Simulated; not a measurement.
## Where V_F (site 1) puts its levels in the gap of YF3 (Pnma)

Charge states of V_F (site 1) in YF3 (Pnma), set against the band edges. Model: a cell of 64 host atoms with 1 F taken out.

Calculated with an electronic-structure code; place-levels on LDA runs: charge-transition levels and formation energies with image-charge correction and potential alignment at the atomic sites.

## Step 1: The structure

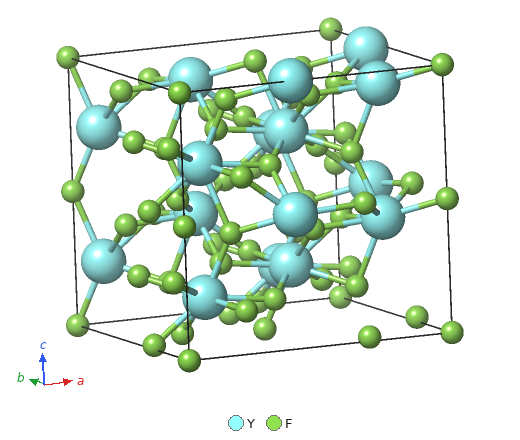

The cell as given, from a free direction (yttrium teal, fluorine green). Bonds to atoms that aren't drawn are left out. Some periodic images of atoms are drawn too.

The cell holds 63 atoms: 16 Y and 47 F. Its edges and angles: a = 9.232 Å, b = 9.232 Å, c = 8.528 Å, α = 90.0°, β = 90.0°, γ = 86.1°. It derives from YF3 (space group Pnma). Nearest the centre at fractional (0.365, 0.385, 0.541): Y37 at 2.27 Å, Y1 at 2.29 Å, Y5 at 2.40 Å, F15 at 2.53 Å, F31 at 2.53 Å, F28 at 2.70 Å, F11 at 2.70 Å, F57 at 2.74 Å.

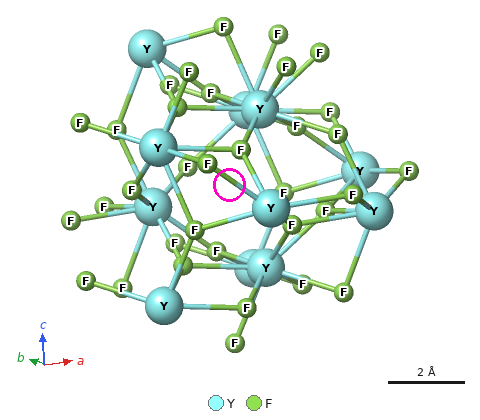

The atoms within 5 Å of the centre. A ring marks the centre wherever it is empty.

Screening for the image-charge correction: ε∞ = (2.84, 2.78, 2.71), ε0 = (9.26, 9.05, 12.51), computed on the host (DFPT, LDA).

The cell's shortest repeat is 8.5 Å.

## Step 2: What was run first

A transition level is the Fermi level at which two charge states cost the same, so each charge needs its own total energy, at its own relaxed structure.

Random displacements of about 0.08 Å break the site symmetry at the start, so that the relaxation can reach a distorted minimum if there is one. Forces are taken at one point at (¼, ¼, ¼). The cell holds 1 electron more than the neutral one, with a uniform background that keeps it neutral on the whole.

One of the inputs; charge, spin and start change from state to state.

Input file qm1.relax/input.yaml:

```yaml
crystal:
  lattice:
    - [6.30141274, 6.74710323, 0.0]
    - [-6.30141274, 6.74710323, 0.0]
    - [0.0, 0.0, 8.52786762]
  atoms:
    - { symbol: "Y", position: [0.19016963, 0.55983037, 0.46742362] }
    - { symbol: "Y", position: [0.69016963, 0.05983037, 0.46742362] }
    - { symbol: "Y", position: [0.05983037, 0.19016963, 0.21742362] }
    - { symbol: "Y", position: [0.55983037, 0.69016963, 0.21742362] }
    - { symbol: "Y", position: [0.44016963, 0.30983037, 0.28257638] }
    - { symbol: "Y", position: [0.94016963, 0.80983037, 0.28257638] }
    - { symbol: "Y", position: [0.30983037, 0.94016963, 0.03257638] }
    - { symbol: "Y", position: [0.80983037, 0.44016963, 0.03257638] }
    - { symbol: F, position: [0.30147526, 0.1353757, 0.19247466] }
    - { symbol: F, position: [0.80147526, 0.6353757, 0.19247466] }
    - { symbol: F, position: [0.44852474, 0.1146243, 0.44247466] }
    - { symbol: F, position: [0.94852474, 0.6146243, 0.44247466] }
    - { symbol: F, position: [0.3646243, 0.69852474, 0.05752534] }
    - { symbol: F, position: [0.8646243, 0.19852474, 0.05752534] }
    - { symbol: F, position: [0.3853757, 0.55147526, 0.30752534] }
    - { symbol: F, position: [0.8853757, 0.05147526, 0.30752534] }
    - { symbol: F, position: [0.38542103, 0.86457897, 0.29143999] }
    - { symbol: F, position: [0.88542103, 0.36457897, 0.29143999] }
    - { symbol: F, position: [0.36457897, 0.38542103, 0.04143999] }
    - { symbol: F, position: [0.86457897, 0.88542103, 0.04143999] }
    - { symbol: F, position: [0.13542103, 0.11457897, 0.45856001] }
    - { symbol: F, position: [0.63542103, 0.61457897, 0.45856001] }
    - { symbol: F, position: [0.11457897, 0.63542103, 0.20856001] }
    - { symbol: F, position: [0.61457897, 0.13542103, 0.20856001] }
    - { symbol: F, position: [0.1146243, 0.94852474, 0.19247466] }
    - { symbol: F, position: [0.6146243, 0.44852474, 0.19247466] }
    - { symbol: F, position: [0.1353757, 0.80147526, 0.44247466] }
    - { symbol: F, position: [0.6353757, 0.30147526, 0.44247466] }
    - { symbol: F, position: [0.05147526, 0.3853757, 0.05752534] }
    - { symbol: F, position: [0.55147526, 0.8853757, 0.05752534] }
    - { symbol: F, position: [0.19852474, 0.3646243, 0.30752534] }
    - { symbol: F, position: [0.69852474, 0.8646243, 0.30752534] }
    - { symbol: "Y", position: [0.19016963, 0.55983037, 0.96742362] }
    - { symbol: "Y", position: [0.69016963, 0.05983037, 0.96742362] }
    - { symbol: "Y", position: [0.05983037, 0.19016963, 0.71742362] }
    - { symbol: "Y", position: [0.55983037, 0.69016963, 0.71742362] }
    - { symbol: "Y", position: [0.44016963, 0.30983037, 0.78257638] }
    - { symbol: "Y", position: [0.94016963, 0.80983037, 0.78257638] }
    - { symbol: "Y", position: [0.30983037, 0.94016963, 0.53257638] }
    - { symbol: "Y", position: [0.80983037, 0.44016963, 0.53257638] }
    - { symbol: F, position: [0.30147526, 0.1353757, 0.69247466] }
    - { symbol: F, position: [0.80147526, 0.6353757, 0.69247466] }
    - { symbol: F, position: [0.44852474, 0.1146243, 0.94247466] }
    - { symbol: F, position: [0.94852474, 0.6146243, 0.94247466] }
    - { symbol: F, position: [0.3646243, 0.69852474, 0.55752534] }
    - { symbol: F, position: [0.8646243, 0.19852474, 0.55752534] }
    - { symbol: F, position: [0.3853757, 0.55147526, 0.80752534] }
    - { symbol: F, position: [0.8853757, 0.05147526, 0.80752534] }
    - { symbol: F, position: [0.38542103, 0.86457897, 0.79143999] }
    - { symbol: F, position: [0.88542103, 0.36457897, 0.79143999] }
    - { symbol: F, position: [0.86457897, 0.88542103, 0.54143999] }
    - { symbol: F, position: [0.13542103, 0.11457897, 0.95856001] }
    - { symbol: F, position: [0.63542103, 0.61457897, 0.95856001] }
    - { symbol: F, position: [0.11457897, 0.63542103, 0.70856001] }
    - { symbol: F, position: [0.61457897, 0.13542103, 0.70856001] }
    - { symbol: F, position: [0.1146243, 0.94852474, 0.69247466] }
    - { symbol: F, position: [0.6146243, 0.44852474, 0.69247466] }
    - { symbol: F, position: [0.1353757, 0.80147526, 0.94247466] }
    - { symbol: F, position: [0.6353757, 0.30147526, 0.94247466] }
    - { symbol: F, position: [0.05147526, 0.3853757, 0.55752534] }
    - { symbol: F, position: [0.55147526, 0.8853757, 0.55752534] }
    - { symbol: F, position: [0.19852474, 0.3646243, 0.80752534] }
    - { symbol: F, position: [0.69852474, 0.8646243, 0.80752534] }
  host:
    repeats: [1, 1, 2]
    atoms:
      - { symbol: "Y", position: [0.19016963, 0.55983037, 0.93484723] }
      - { symbol: "Y", position: [0.69016963, 0.05983037, 0.93484723] }
      # ... 30 more atoms of the perfect host
total_charge: -1
basis:
  ecutwfc: 420
  xc_grid: 2
hamiltonian:
  xc: lda
kpoints:
  mp_grid: { grid: [1, 1, 1], shift: [0.25, 0.25, 0.25] }
scf:
  occupations: { method: fixed }
  max_iter: 80
output:
  forces: true
  charged_corrections:
    epsilon: [2.84, 2.78, 2.71]
    static_epsilon: [9.26, 9.05, 12.51]
    defect_position: [0.364083, 0.385917, 0.542989]
relax:
  f_tol: 0.02
  max_steps: 80
  random_displacement: { amplitude: 0.08, seed: 183 }
checkpoint:
  write: "../qm1.relax.run"
  compress: false
  write_wavefunctions: true
  write_every: 100000
```

Run with:

```console
> dft run input.yaml --threads 4 --pin off --max-ram 6594MiB --backend cpu --events-out ev --progress --plain --runs-dir out
```

The run of this state that the levels use, under LDA:

Input file qm1.point/input.yaml:

```yaml
crystal:
  checkpoint: "../qm1.relax.run"
  host: checkpoint
total_charge: -1
basis:
  ecutwfc: 420
  xc_grid: 2
hamiltonian:
  xc: lda
kpoints:
  mp_grid: { grid: [1, 1, 1], shift: [0.25, 0.25, 0.25] }
scf:
  occupations: { method: fixed }
  max_iter: 80
output:
  forces: true
  eigenvalues: true
  charged_corrections:
    epsilon: [2.84, 2.78, 2.71]
    static_epsilon: [9.26, 9.05, 12.51]
    defect_position: [0.364083, 0.385917, 0.542989]
  eigenstates: { localisation: true }
  populations: true
  band_densities: [{ bands: [v1, v1] }, { bands: [c1, c1] }]
  write_density: true
  write_potential: true
  volumetric_format: npy
  elf: true
checkpoint:
  write: "../qm1.point.run"
  compress: false
  write_wavefunctions: false
  write_every: 100000
```

Relaxations under LDA at one point at (¼, ¼, ¼); times on 4 threads of Arm Neoverse V2, shared host:

```csv
charge,moment (μB),occupations,outcome,steps,largest displacement against the far atoms (Å),time
−1,0,fixed,converged,6,0.13,60 s
0,1,fixed,converged,5,0.05,99 s
+1,0,fixed,converged,4,0.26,41 s
```

Single points under LDA at one point at (¼, ¼, ¼); times on 4 threads of Arm Neoverse V2, shared host:

```csv
charge,moment (μB),occupations,outcome,time
−1,0,fixed,converged,21 s
0,1,fixed,converged,49 s
+1,0,fixed,converged,19 s
```

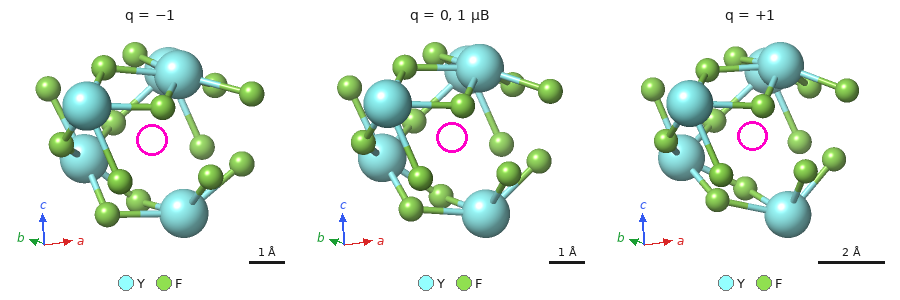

The structures near the centre after relaxation with LDA, by charge. A ring marks the centre wherever it is empty.

Distances (Å) from the ideal centre to the nearest atoms after relaxation with LDA:

| charge | moment (μB) | 1. | 2. | 3. | 4. | 5. | 6. |
| --- | --- | --- | --- | --- | --- | --- | --- |
| −1 | 0 | Y 2.14 | Y 2.20 | Y 2.31 | F 2.57 | F 2.58 | F 2.74 |
| 0 | 1 | Y 2.29 | Y 2.31 | Y 2.45 | F 2.48 | F 2.49 | F 2.69 |
| +1 | 0 | F 2.30 | F 2.30 | Y 2.41 | Y 2.44 | Y 2.62 | F 2.63 |

## Step 3: Levels against the band edges, LDA

A charged cell interacts with its images and the background, and its potential has another zero than the host's. place-levels removes the first by a point-charge model, screened by the static dielectric constant since the ions have relaxed around the charge, and the second by comparing potentials at atoms far from the defect.

The host is a run of the defect-free crystal in the same cutoffs, grids and k-points, so that basis and sampling errors cancel in part in the differences. The host is run in a cell of 32 atoms on a matching mesh. Its band edges are searched through the zone by a band path, so the gap is smaller than, or equal to, that on the mesh. Chemical potentials are energies per atom of F (F2 molecule), run with the same functional and cutoff.

Input file levels.point.yaml:

```yaml
host:
  run: host.point.run
states: [qm1.point.run, q0_M1.point.run, qp1.point.run]
geometry_from:
  qm1.point.run: qm1.relax.run
  q0_M1.point.run: q0_M1.relax.run
  qp1.point.run: qp1.relax.run
  host.point.run: host.relax.run
chemical_potentials:
  F:
    energy: -790.693682
    dataset: <sha256 of the dataset>
```

Run with:

```console
> dft place-levels levels.point.yaml -- --threads 4 --pin off --max-ram 6594MiB
```

Numbers of over 12 decimals in the logs are rounded to 6 here.

What it wrote:

```text
[... repeated set-up lines and file paths are left out, and long positions are rounded to six places ...]
(+1/0) 5.916 eV above the valence edge, 2.166 eV under the conduction edge
(0/-1) 6.730 eV above the valence edge, 1.352 eV under the conduction edge
formation energy of charge +1: +1.081 eV with the Fermi level at the valence edge
formation energy of charge 0: +6.997 eV with the Fermi level at the valence edge
formation energy of charge -1: +13.727 eV with the Fermi level at the valence edge
  edges by lda, gap 8.082 eV; the host is sampled to repeats of 12.57 Å
  the defect's cells are sampled to repeats of 12.57 Å, like sampling
  charge +1: -97380.4194 eV with its correction of +0.069 eV, at epsilon [9.26, 9.05, 12.51], aligned at sites: -0.1506 eV, mean over 37 atomic sites at or beyond 4.26 Å from the host's site at [0.3646, 0.3854, 0.5414] by the defect at [0.3641, 0.3859, [...]
  charge 0: +0.000 eV for its dipole among its images, +0.000 omitted
  charge -1: -97356.1722 eV with its correction of +0.292 eV, at epsilon [9.26, 9.05, 12.51], aligned at sites: -0.0718 eV, mean over 37 atomic sites at or beyond 4.26 Å from the host's site at [0.3646, 0.3854, 0.5414] by the defect at [0.3641, 0.3859, [...]
  of states[2] (qp1.point.run): how wide its charge is, is not read beside other atoms or cores, and a band state would take no correction. [...]
  of states[0] (qm1.point.run): how wide its charge is, is not read beside other atoms or cores, and a band state would take no correction. [...]
```

It took 0.17 s on 4 threads of Arm Neoverse V2, shared host.

Levels between the charges placed, in eV above the valence top:

|  | gap (eV) | (+1/0) | (0/−1) |
| --- | --- | --- | --- |
| LDA | 8.08 | 5.92 | 6.73 |

Corrections by state:

```csv
charge,moment (μB),image terms and alignment (eV),band filling (eV),ε used,"over the lowest of its charge, as the program ranks them, band filling apart (eV)"
+1,0.0,0.069,-,"principal values (9.05, 9.26, 12.51)",0.000
0,1.0,0.000,-,-,0.000
−1,0.0,0.292,-,"principal values (9.05, 9.26, 12.51)",0.000
```

From the program's caveats on the states, each cut to its opening words:

- charge +1, −1: how wide its charge is, is not read beside other atoms or cores, and a band state would take no correction
- charge +1: its displacements don't fall off away from the defect: farther atoms stand 0.04 Å off the host's places
- charge −1: its displacements don't fall off away from the defect: farther atoms stand 0.021 Å off the host's places

The host's formation energy from the elements is -4.441 eV per atom; it sets how far the chemical potentials can move.

Limit set by the element alone; other compounds of these elements are not counted. Chemical potentials from the elements' reference states: F 0.00 eV, Y -17.76 eV. Formation energy by charge state (F-rich; gap 8.08 eV):

```
charge  at valence top (eV)  at conduction bottom (eV)  correction included (eV)
    +1                 1.08                       9.16                      0.07
     0                 7.00                       7.00                      0.00
    −1                13.73                       5.64                      0.29
```

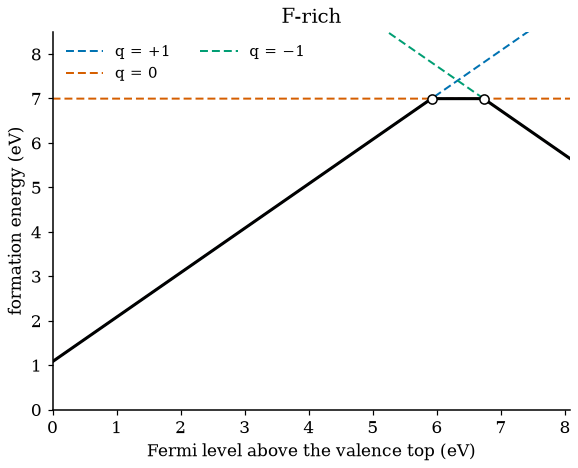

Formation energy against Fermi level; the thick line follows the lowest charge state and circles mark the transition levels.

Limit set by the element alone; other compounds of these elements are not counted. Chemical potentials from the elements' reference states: Y 0.00 eV, F -5.92 eV. Formation energies (Y-rich), with the Fermi level at the valence top and at the conduction bottom (gap 8.08 eV):

```csv
charge,at valence top (eV),at conduction bottom (eV),correction included (eV)
+1,-4.84,3.24,0.07
0,1.08,1.08,0.00
−1,7.81,-0.28,0.29
```

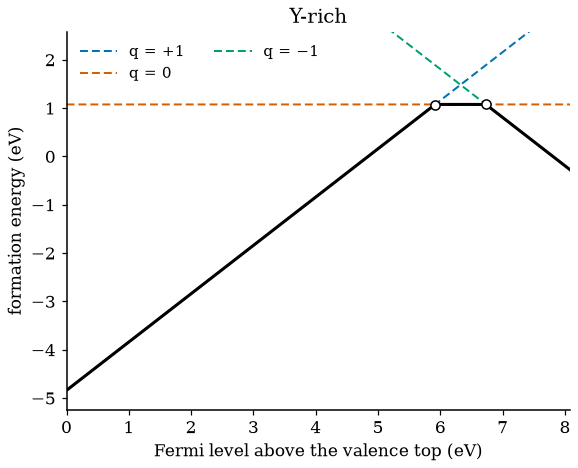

Formation energy against Fermi level; the thick line follows the lowest charge state and circles mark the transition levels.

## Step 4: What came out

| Quantity | Value |
| --- | --- |
| gap of the host | 8.08 eV (LDA) |
| level (plus 1/0) | 5.92 eV above the valence top |
| level (0/minus 1) | 6.73 eV above the valence top |
| lowest of the charges placed, just above the valence top (0.02 eV) | +1 |
| lowest of the charges placed, just below the conduction bottom (0.02 eV) | −1 |
| lowest formation energy at mid-gap of the charges run, F-rich | 5.12 eV |
| lowest formation energy at mid-gap of the charges run, Y-rich | -0.80 eV |

Of the charges placed (−1, 0 and +1), the lowest changes at 5.92 eV (+1/0) and 6.73 eV (0/−1) above the valence top, in a gap of 8.08 eV. Charges above +1 and below −1 were not placed, so these runs say nothing of levels that involve them. States placed: +1 at 0 μB; 0 at 1 μB; −1 at 0 μB. Other spin states or structures, where not listed, weren't placed. Limits: one k-point off the zone centre stands for the whole zone; the images are only 8.5 Å apart; LDA makes the gap too small and tends to spread out bound carriers; where a gas molecule sets a chemical potential or the host's formation energy, its binding is uncorrected.

[Logs are printed without paths, hosts, clocks, repeated set-up lines and the standing remarks that a program may print on its own settings, such as how far it seeks lower states.]

[Hosts, paths, dates, database ids (printed as entryN), source tags and the programs' standing remarks are cut or masked in the printed files.]

[Where a table of states has a column of steps, it counts the stored structures, which are thinned; the runs took as many ionic steps or more.]

[A defect's name tells the site on which it was built; relaxed atoms can leave that site.]

[For some hosts the program warned that the k-mesh of the response run may be too coarse for force constants and the static dielectric constant; such warnings are not shown here.]
